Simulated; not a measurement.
**Si5NH13Cl2: single-point calculation**

System: Si5NH13Cl2.
Method: RKS PBE0-D4/def2-TZVPP.

The geometry is a transition state. The reaction was set up to form Si1–N5 and Cl2–H4 and to break Si1–Cl2 and H4–N5 (atoms counted from 1 in the order of the input); sticks are drawn by distance alone. The geometry comes from this level: PBE0-D4/def2-TZVP.

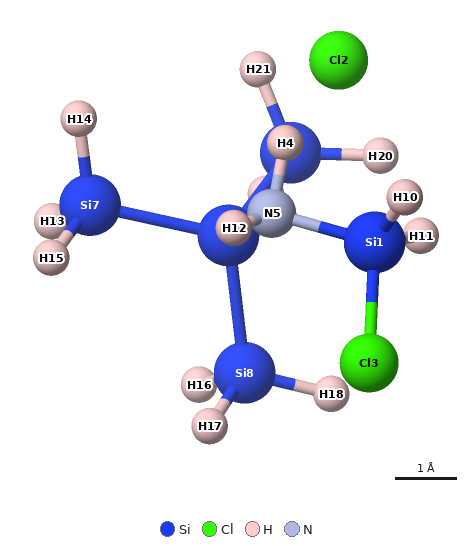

*The input geometry (ball-and-stick view, seen at a tilt; atoms are numbered from 1 in the order of the input).*

### Key numbers

| quantity | value |
| --- | --- |
| outcome | converged |
| total energy | −66114.7059 eV |
| mean-field energy | −66113.9503 eV |
| dispersion energy | −0.7556 eV |
| SCF solution under orbital rotations | stable |
| HOMO | −7.40 eV |
| LUMO | −1.48 eV |
| hardware | 5 CPU threads and a GPU, shared host |
| wall time | 11 s (CPU time 4.7 s; the host was busy) |
| peak memory | 1.1 GiB |

### Input file
```yaml
crystal:
  periodic: [false, false, false]
  atoms:
    - {symbol: Si, position_ang: [-0.453582, -1.175657, 2.278534]}
    - {symbol: Cl, position_ang: [2.341548, 0.265705, 2.294907]}
    - {symbol: Cl, position_ang: [-2.434726, -1.702064, 2.082252]}
    - {symbol: H, position_ang: [0.801954, 0.603226, 1.769949]}
    - {symbol: N, position_ang: [-0.275047, 0.354986, 1.357930]}
    - {symbol: Si, position_ang: [-0.033744, 0.276529, -0.460026]}
    - {symbol: Si, position_ang: [-0.189040, 2.484516, -1.221273]}
    - {symbol: Si, position_ang: [-1.703945, -1.020022, -1.471386]}
    - {symbol: Si, position_ang: [2.089724, -0.605985, -0.922829]}
    - {symbol: H, position_ang: [-0.203869, -0.924963, 3.703921]}
    - {symbol: H, position_ang: [0.361953, -2.200850, 1.613689]}
    - {symbol: H, position_ang: [-0.962276, 1.050874, 1.637432]}
    - {symbol: H, position_ang: [0.014780, 2.480930, -2.692909]}
    - {symbol: H, position_ang: [0.842856, 3.328034, -0.565174]}
    - {symbol: H, position_ang: [-1.537684, 3.036716, -0.914011]}
    - {symbol: H, position_ang: [-1.490226, -0.871143, -2.936338]}
    - {symbol: H, position_ang: [-3.059003, -0.519918, -1.122264]}
    - {symbol: H, position_ang: [-1.584895, -2.453947, -1.103305]}
    - {symbol: H, position_ang: [1.961135, -0.938167, -2.375432]}
    - {symbol: H, position_ang: [2.347660, -1.864422, -0.186369]}
    - {symbol: H, position_ang: [3.166426, 0.395821, -0.767298]}
basis:
  gaussian: {orbitals: def2-TZVPP}
hamiltonian: {xc: pbe0, dispersion: d4}
output: {orbitals: {seedname: orbitals}}
```

Launch command:
```bash
dft run in.yaml --threads 5 --pin off --events-out ev --progress --plain --max-ram 66560MiB --backend cuda --devices 0, --max-vram 37GiB
```

### What the program printed
```
Functional definition: PBE0
  name "PBE0"
  cite "Adamo & Barone, J. Chem. Phys. 110, 6158 (1999) doi:10.1063/1.478522"
  cite "Perdew, Burke & Ernzerhof, Phys. Rev. Lett. 77, 3865 (1996) doi:10.1103/PhysRevLett.77.3865"
  parent pbe
  parameter a = 0.25
  parameter kappa = 0.804
  parameter beta = 0.06672455060314922
  exchange = (1 - a)*pbe_x(kappa = kappa, mu = beta*pi^2/3) + a*exact_x
  correlation = pbe_c(beta = beta)
3027 factors; their error is unknown
mean field evaluation 1: about -66108.7803 eV, gradient 5.1e1 eV
mean field evaluation 2: about -66104.0380 eV, gradient 6.8e1 eV
mean field evaluation 4: about -66113.7748 eV, gradient 3.8e0 eV
mean field evaluation 8: about -66113.8057 eV, gradient 4.7e-2 eV
mean field evaluation 16: about -66113.9503 eV, gradient 5.0e-5 eV
mean field -66113.95029626 eV, -2429.6428597424 hartree, gradient 5.0e-5 eV, S^2 0.000000; 0 other end points of the search recorded, 0 dependent functions left out
reference -66113.95034639 eV, -2429.6428615848 hartree; 62, 62 occupied and 445, 445 virtual orbitals, 3027 factors
Total energy: -66114.70593515 eV, -2429.6706289595 hartree
```

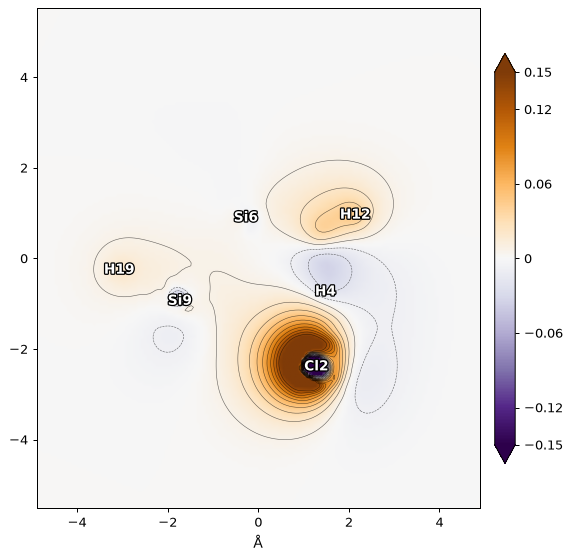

*One frontier orbital on the plane of atoms Si6, Si9 and H19 (values in Å⁻³ᐟ²; the overall sign is arbitrary).*

The HOMO−1, at −7.53 eV.

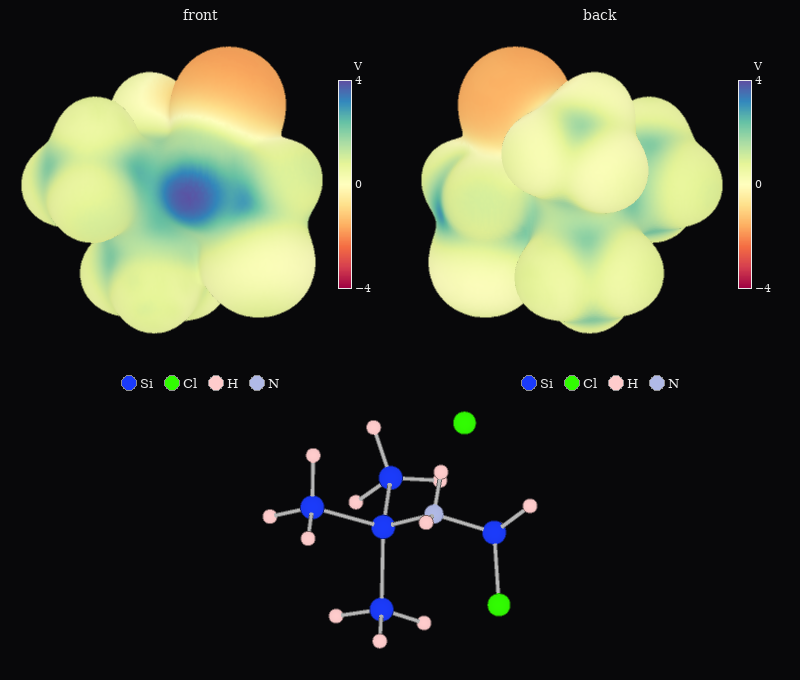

*The electrostatic potential painted on the density surface at 0.004 e/bohr³, seen face on and from behind; the colour scale runs from red (negative) to blue (positive). The bare structure is drawn below in the same view.*

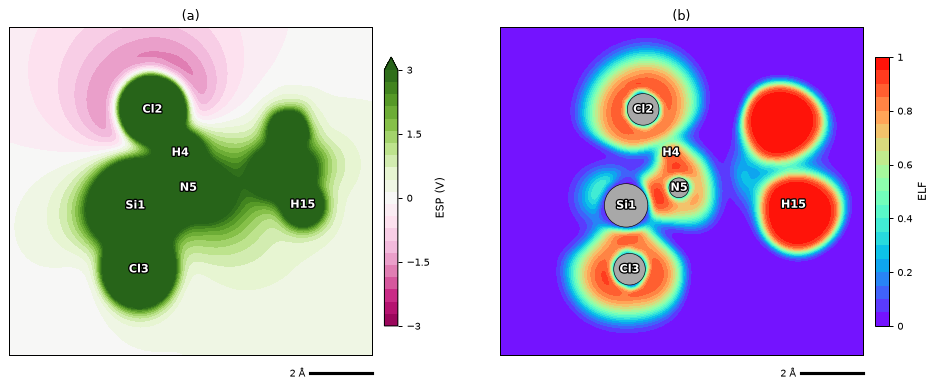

*(a) molecular electrostatic potential; (b) ELF on the plane of atoms Cl3, Si1 and N5. Grey discs, where drawn, cover atomic cores.*

Atoms in the plane: Si, Cl, H and N. Cl2···H4 (1.66 Å): the ELF climbs to about 0.90 towards the hydrogen, whose own shell it is (a closed-shell contact with the geometry of a hydrogen bond). Si–N (1.80 Å): the ELF peaks at about 0.90 between the atoms (a polar covalent bond). Si–Cl (2.06 Å): the ELF peaks at about 0.90 between the atoms (a shared but strongly polarised pair).

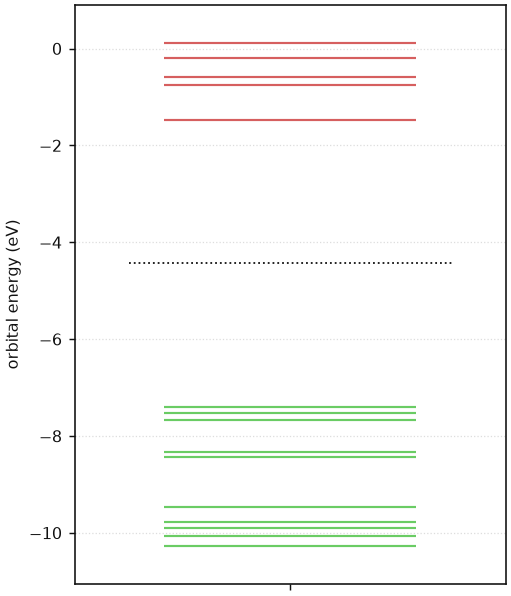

*Orbital energies near the frontier; the dotted line parts filled from empty levels, and levels within 0.02 eV of each other stand side by side.*

Highest filled −7.40 eV, lowest empty −1.48 eV, 5.92 eV apart.

Hardware used: one NVIDIA H100 GPU, with 5 threads of AMD EPYC 7R13. The machine and GPU were shared with other jobs. The program was a development build.
